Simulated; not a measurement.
# The antisite Ca_Si (site 2) in CaMg3Si4O12 (C2) at charge −2, part 2 of 2

How does the lattice of CaMg3Si4O12 (C2) respond to Ca_Si (site 2) at charge −2, and which states lie at the filling edge? The model is a cell of 80 host atoms with 1 Si taken out and 1 Ca put in.

Plane-wave PAW DFT, PBEsol; relaxation and single points of a defect supercell at fixed charge in a uniform background.

So far: Starting point; Relaxing the atoms, PBEsol.

### 2. Relaxing the atoms, PBEsol (continued)

Level of this step: plane-wave PAW DFT, PBEsol; relaxation of all atoms of a defect supercell at fixed charge in a uniform background.

Relaxation path:

| step | energy less that of the first step (eV) | largest force component (eV/Å) |
| --- | --- | --- |
| 1 | 0.0000 | 20.6068 |
| 2 | -10.5247 | 9.1612 |
| 3 | -15.0721 | 1.9327 |
| 4 | -16.1057 | 0.5358 |
| 5 | -16.4467 | 0.5560 |
| 6 | -16.6266 | 0.4331 |
| 7 | -16.6456 | 0.5041 |
| 8 | -16.7187 | 0.1591 |
| 9 | -16.7154 | 0.1227 |
| 10 | -16.7343 | 0.0652 |
| 11 | -16.7377 | 0.0240 |
| 12 | -16.7380 | 0.0071 |

Relaxation step 9 was tried and not accepted.

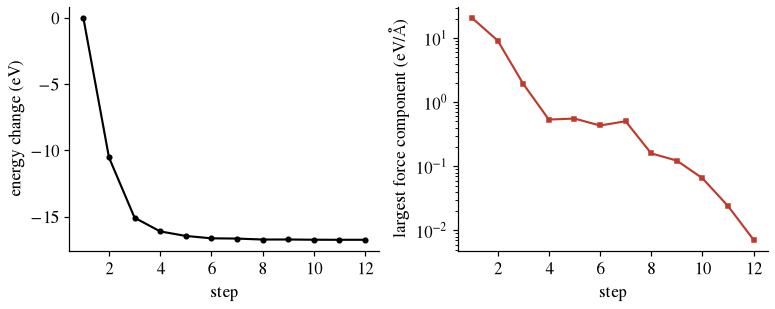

Energy and largest force along the relaxation.

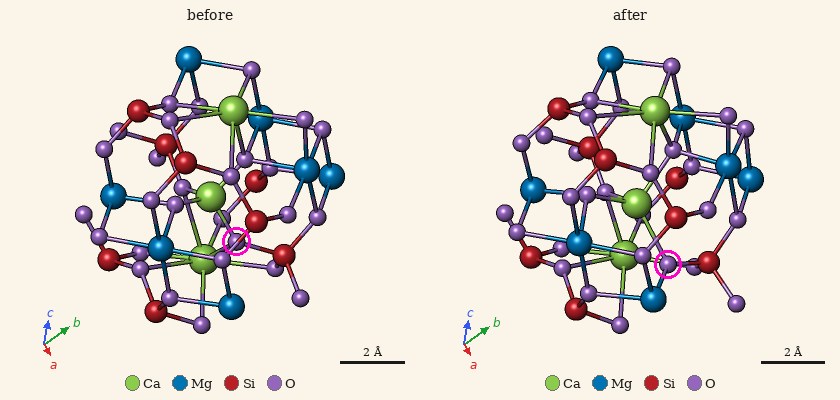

Before and after: the atoms that start within 5 Å of the centre. O71, which moves most, is ringed if it is among them.

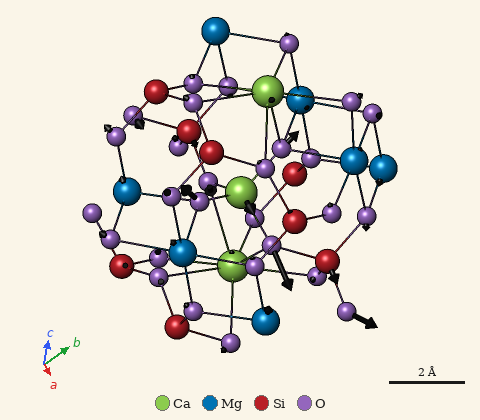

Displacements in the relaxation from the typed sites near the centre, exaggerated, the mean shift taken out; the longest in the cell stands for 0.96 Å.

The atoms that moved most (Å, from the sites as typed, ahead of the random displacement, the mean shift of all atoms taken out):

| atom | dx | dy | dz | length |
| --- | --- | --- | --- | --- |
| O71 | -0.553 | 0.284 | 0.734 | 0.962 |
| O75 | -0.035 | -0.330 | 0.486 | 0.589 |
| O56 | 0.124 | 0.449 | -0.267 | 0.537 |
| Ca22 | -0.172 | 0.167 | 0.312 | 0.394 |
| O74 | -0.175 | -0.302 | 0.065 | 0.355 |
| O38 | 0.321 | -0.026 | 0.114 | 0.341 |
| Si27 | -0.209 | 0.044 | 0.256 | 0.334 |
| O70 | -0.099 | 0.135 | 0.243 | 0.295 |

The largest force component ends at 0.0071 eV/Å, within the tolerance of 0.02 eV/Å. The energy fell by 16.74 eV, counted from the randomly displaced start.

Neighbours of Ca22 at the end:

| atom | distance (Å) |
| --- | --- |
| O56 | 2.040 |
| O38 | 2.062 |
| O74 | 2.174 |
| O71 | 2.180 |
| O64 | 2.963 |
| Si27 | 3.154 |
| Mg12 | 3.200 |
| Mg8 | 3.277 |
| Ca1 | 3.307 |

### 3. Single point on the relaxed structure

Defect states can disperse in a cell of this size, so the energy is taken again at a 2×2×2 shifted mesh, on the relaxed structure. This run also reports how far each state near the gap is spread.

The sampling is now a 2×2×2 shifted mesh.

Contents of qm2.point/input.yaml:

```yaml
crystal:
  checkpoint: "../qm2.relax.run"
  host: checkpoint
total_charge: -2
basis:
  ecutwfc: 420
  xc_grid: 2
hamiltonian:
  xc: pbesol
kpoints:
  mp_grid: { grid: [2, 2, 2], shift: [0.5, 0.5, 0.5] }
scf:
  occupations: { method: fermi_dirac, width: 0.01 }
  max_iter: 100
output:
  forces: true
  eigenvalues: true
  charged_corrections:
    epsilon: [[2.95, 0.0, 0.03], [0.0, 2.96, 0.0], [0.03, 0.0, 3.03]]
    static_epsilon: [[8.32, 0.0, -0.49], [0.0, 8.02, 0.0], [-0.49, 0.0, 7.21]]
    defect_position: [0.444148, 0.060062, 0.647038]
  eigenstates: { localisation: true }
  populations: true
checkpoint:
  read: "../qm2.relax.run"
  write: "../qm2.point.run"
  compress: false
  write_wavefunctions: false
  write_every: 100000
```

The run is started by

```
$ dft run input.yaml --threads 4 --pin off --max-ram 7536MiB --backend cpu --events-out ev --progress --plain --runs-dir out
```

Numbers of over 12 decimals in the logs are rounded to 6 here.

The log of the run:

```text
[...]
crystal.checkpoint: the structure is that of <dir>, a `relax` run, at its step 12: its result, under pbesol at a charge of -2 e; 80 atoms read, 0 with a starting moment; crystal.structure_sha256 for this input is
[...]
Crystal: 80 atoms, lattice volume = 867.851 Å³
Basis set: ecut = 420 eV, 16945 PW (Γ), exchange–correlation on 144×144×180 points (8 copies of the dense FFT grid, shifted against one another)
Bands: 340, of which v1, the nominal top of the filled ones, is band 260 counted from 1 (259 counted from 0)
Symmetry: 1 space group operations
[...]
k-points: 4 of 8 (time reversal used)
[...]
Stability of the state it starts from, as read at its close in the unpolarized treatment: not read negative (Ritz values of 1 − χ₀K, real part plus size of imaginary part, from 1.1 to 1.7, by its mixing steps under no symmetry)
[...]
iter 1 solved again at ethr=3.69e-7 eV; its pass at ethr=3.10e-3 eV (dr2=1.92e-3 eV) is discarded
[...]
SCF iter   5: F=-68248.019834 eV  HF=-68248.019834 eV  |F-HF|=1.49e-8  |Δ(HF+E_count)|=   5.36e-8  Δρ=3.26e-6  dr2=8.31e-8  ethr=1.92e-11  ⟨swp⟩=8.2  Hψ=6137  notcnv=0
SCF 1 converged in 5 iterations: F = -68248.019834 eV  dr2 = 8.31e-8
[...]
SCF converged after 5 iterations
Free energy (F): -68248.019834 eV
[...]
Internal energy: -68248.019834 eV  (E = F + TS)
E sigma→0 (E₀):  -68248.019834 eV
Fermi energy:    9.070728 eV
[...]
--- Forces (eV/Å), atoms counted from 1 ---
  atom   1  Ca    -0.00113618     0.00565512     0.00711021
  atom   2  Ca     0.00473258     0.00400724     0.00283765
  [... 3 atoms left out ...]
  atom   6  Mg    -0.00112042     0.00084542     0.00156663
  [... 7 atoms left out ...]
  atom  14  Mg    -0.00114164    -0.00366372     0.00077027
  [... 7 atoms left out ...]
  atom  22  Ca     0.00400414    -0.00081743     0.00027808
  [... 3 atoms left out ...]
  atom  26  Si     0.00209138    -0.00245424     0.00274349
  [... 11 atoms left out ...]
  atom  38  O     -0.00419834    -0.00337487    -0.00441180
  [... 17 atoms left out ...]
  atom  56  O     -0.00097576    -0.00002426    -0.00402292
  [... 7 atoms left out ...]
  atom  64  O      0.00039654    -0.00374461     0.00236811
  [... 6 atoms left out ...]
  atom  71  O     -0.00170990    -0.00087792     0.00085247
  [... 2 atoms left out ...]
  atom  74  O      0.00305892    -0.00475301    -0.00106951
  [... 6 atoms left out ...]
  max |Σ_I F_I| component: 3.30e-4 eV/Å
[...]
F Makov-Payne    = n/a  (the rows are of the electrons' constant alone; dft place-levels tells what screens the charge)
[...]
--- Band table (eV) ---
[...]
[... further k-points left out ...]
--- Löwdin populations: 80 sites ---
  site symbol       q [e]
     0     Ca      8.2595
     1     Ca      8.2529
  [... 3 atoms left out ...]
     5     Mg      8.4126
  [... 7 atoms left out ...]
    13     Mg      8.3924
  [... 7 atoms left out ...]
    21     Ca      8.2741
  [... 3 atoms left out ...]
    25     Si      2.4501
  [... 11 atoms left out ...]
    37      O      7.3787
  [... 17 atoms left out ...]
    55      O      7.3377
  [... 7 atoms left out ...]
    63      O      7.0121
  [... 6 atoms left out ...]
    70      O      7.0438
  [... 2 atoms left out ...]
    73      O      7.0110
  [... 6 atoms left out ...]
  spilling = 0.012076 (of n_electrons = 520.000000)
```

The job ended after 75 s (4 threads of Intel Xeon Platinum 8175M at 2.50GHz (Skylake/Cascade Lake), shared host; peak memory 5 GiB).

Under PBEsol at a 2×2×2 shifted mesh the largest force component on this structure is 0.01 eV/Å.

From eigenstates.tsv, first k-point; energies on the run's zero. The participation number counts the atoms that a state is spread over, of 80; bands count from 0.

| spin | band | energy (eV) | occupation | participation | largest share on | share |
| --- | --- | --- | --- | --- | --- | --- |
| both | 254 | 6.146 | 2.00 | 2.3 | O38 | 0.66 |
| both | 255 | 6.307 | 2.00 | 4.0 | O38 | 0.42 |
| both | 256 | 6.355 | 2.00 | 4.1 | O56 | 0.43 |
| both | 257 | 6.609 | 2.00 | 2.7 | O38 | 0.59 |
| both | 258 | 6.780 | 2.00 | 2.4 | O56 | 0.63 |
| both | 259 | 7.124 | 2.00 | 2.0 | O56 | 0.70 |
| both | 260 | 11.005 | 0.00 | 64.2 | Mg13 | 0.04 |
| both | 261 | 12.268 | 0.00 | 39.0 | Mg14 | 0.08 |
| both | 262 | 12.410 | 0.00 | 23.5 | Mg13 | 0.14 |
| both | 263 | 12.687 | 0.00 | 37.1 | Mg14 | 0.09 |
| both | 264 | 12.724 | 0.00 | 15.5 | Ca3 | 0.19 |

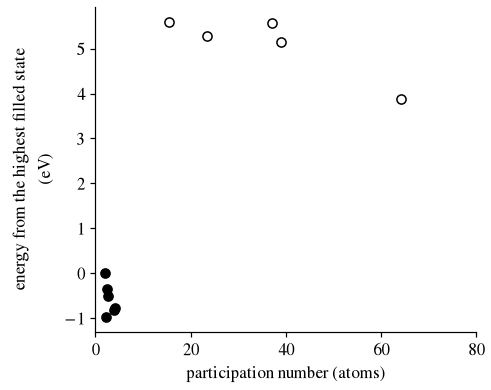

States next to the filling edge at the first k-point: energy against spread. Filled marks are occupied, open marks empty.

Under PBEsol at the first k-point of a 2×2×2 shifted mesh, the highest filled state is spread over 2 of 80 atoms, and the lowest empty one, 3.88 eV above it, is spread over 64 of 80 atoms.

Valence electrons by atom (Löwdin), nearest atoms first, with the excess over far atoms of the same element, which can also hold differences between inequivalent host sites (the log counts sites from 0):

| atom | distance from the centre (Å) | electrons | excess |
| --- | --- | --- | --- |
| Ca22 | 0.39 | 8.274 | 0.027 |
| O74 | 1.87 | 7.011 | 0.051 |
| O38 | 1.95 | 7.379 | 0.419 |
| O56 | 2.07 | 7.338 | 0.378 |
| O71 | 2.49 | 7.044 | 0.084 |
| Si26 | 2.99 | 2.450 | 0.044 |
| Mg14 | 3.20 | 8.392 | -0.007 |
| Ca1 | 3.25 | 8.259 | 0.012 |

From the caveats of place-levels on the PBEsol run of this state at a 2×2×2 shifted mesh, each cut to its opening words:

- charge −2: it parts from the run at its places by a charge that spreads by about 2.2 Å along one vector (1.3 Å or more is wide), by its potential at epsilon [[2.95, 0, [...]
- charge −2: its displacements don't fall off away from the defect: farther atoms stand 0.1 Å off the host's places

### 4. Outcome

```yaml
charge: −2
total_moment: none, the run has no spin polarisation
energy_gained_in_the_first_finished_relaxation_of_this_state_as_set_up: 16.74 eV, from the randomly displaced start
largest_displacement_from_the_ideal_sites: 0.96 Å
neighbours_of_ca22: O 2.04, O 2.06, O 2.17, O 2.18, O 2.96, Si 3.15, Mg 3.20 Å
move_of_ca22_off_its_site: 0.39 Å
highest_filled_state_at_the_first_k_point: spread over 2 of 80 atoms
lowest_empty_state_at_the_first_k_point: 3.88 eV above it, spread over 64 of 80 atoms
```

**Reading.** At charge −2 the cell relaxes by 16.74 eV from its start (a figure that depends in part on that start) in its first finished relaxation; after the last one (PBEsol) atoms stand up to 0.96 Å from the ideal sites; at the first k-point the highest filled state is spread over 2 of 80 atoms and the lowest empty one lies 3.88 eV above it. place-levels (PBEsol) holds charge −2 at 0 μB, and puts (−1/−2) at 1.78 eV above the valence top, with a gap of 4.79 eV. The energy fell by 16.738 eV from the randomly displaced start; against the sites as typed, O71 ends farthest off, by 0.96 Å, once the mean shift is taken out. Against a neutral run at the same places, place-levels reads the difference in charge as wide (2.20 Å where it is widest against the cell, wide from 1.25 Å); the carrier so read can be that of either run. Keep in mind: PBEsol makes the gap too small and tends to spread out bound carriers.

[Logs are printed without paths, hosts, clocks, repeated set-up lines and the standing remarks that a program may print on its own settings, such as how far it seeks lower states.]

[Hosts, paths, dates, database ids (printed as entryN), source tags and the programs' standing remarks are cut or masked in the printed files.]

[A defect's name tells the site on which it was built; relaxed atoms can leave that site.]

[For some hosts the program warned that the k-mesh of the response run may be too coarse for force constants and the static dielectric constant; such warnings are not shown here.]
